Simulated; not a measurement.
In doubt: masses and optical values from hybrid runs of this build are listed as unsure (in some of the runs), which bears on the screening that GW takes from such a start.

Consider CsSnBr3 (Pm-3m).

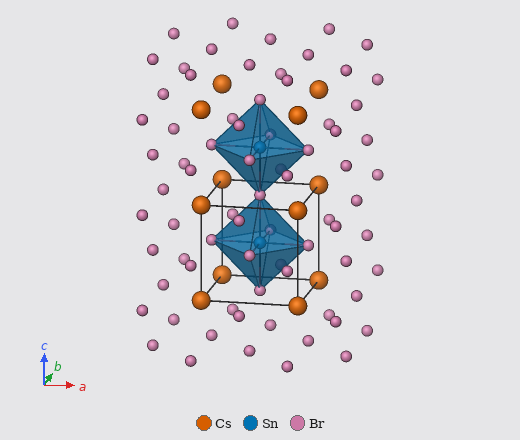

The structure (caesium orange, tin blue, bromine pink). 1×1×2 cells are drawn. Some periodic images of atoms are drawn too.

```xyz
5
Lattice="5.7956 0.0000 0.0000 0.0000 5.7956 0.0000 0.0000 0.0000 5.7956" Properties=species:S:1:pos:R:3 pbc="T T T"
Cs    0.0000    0.0000    0.0000
Sn    2.8978    2.8978    2.8978
Br    2.8978    0.0000    2.8978
Br    2.8978    2.8978    0.0000
Br    0.0000    2.8978    2.8978
```

Geometry: measured lattice cell, ions relaxed with PBE; the structure entry is the Materials Project's. The runs that relaxed it are not among those shown. Spin-orbit coupling is left out unless a run names it. PAW set soft_2, made with PBE.

Gaps computed with an electronic-structure code without a self-energy: HSE06 0.80 eV, PBE0 1.39 eV and LDA 0.31 eV.

Question: What gap should G0W0 on HSE06 give (4×4×4 mesh, 455 empty bands, screening to 102 eV, default PAW files)?

About 1.15 eV: on its mesh the run moves the gap from 0.80 eV by +0.35 eV. Among the scalar-relativistic levels given, PBE0 is nearest (+0.24 eV). Bands and cutoff are finite, so the gap is not at the basis limit. The miss can reach some tenths of an eV and take either sign; the mesh is an error of its own. The 4×4×4 mesh is coarse for this cell (its supercell is 23 Å along the shortest edge). The RPA ε∞ on it, from the HSE06 start, is 11.12; such meshes misread the long-range screening, most where the gap is narrow. This is the ideal cubic cell; many perovskites, halides above all, are cubic only on average, and local tilts or off-centring can widen the gap. The many-body steps are scalar-relativistic: spin-orbit coupling is not in them.

Wall times in the study that this comes from, which may hold more runs than are used here (CsSnBr3, 5 atoms, k-mesh 4×4×4, cutoff 420 eV), all on 1 × NVIDIA H100 80GB HBM3 (shared by up to 6 runs) with 3 threads of AMD EPYC 7R13 (Zen 3), shared host:

| run | level | empty bands | screening cutoff | frequencies | wall time |
| --- | --- | --- | --- | --- | --- |
| SCF and bands | HSE06 | – | – | – | 26 s |
| G0W0 | HSE06 | 455 | 102 eV | contour deformation | 53 s |
| SCF and bands | PBE0 | – | – | – | 21 s |
| SCF and bands | LDA | – | – | – | 3 s |

[Paths, hosts, dates, memory and timing lines, banners, echoed tables and standing remarks are left out of the program output.]

[Logs are printed without paths, hosts, clocks, repeated set-up lines and the standing remarks that a program may print on its own settings, such as how far it seeks lower states.]

[Runs of the session that timed out or met a known fault of the program may be left out.]

[Cells called generated may have been cut or substituted from an entry of the Crystallography Open Database or the Materials Project.]

[Hosts, paths, dates, database ids (printed as entryN), source tags and the programs' standing remarks are cut or masked in the printed files.]
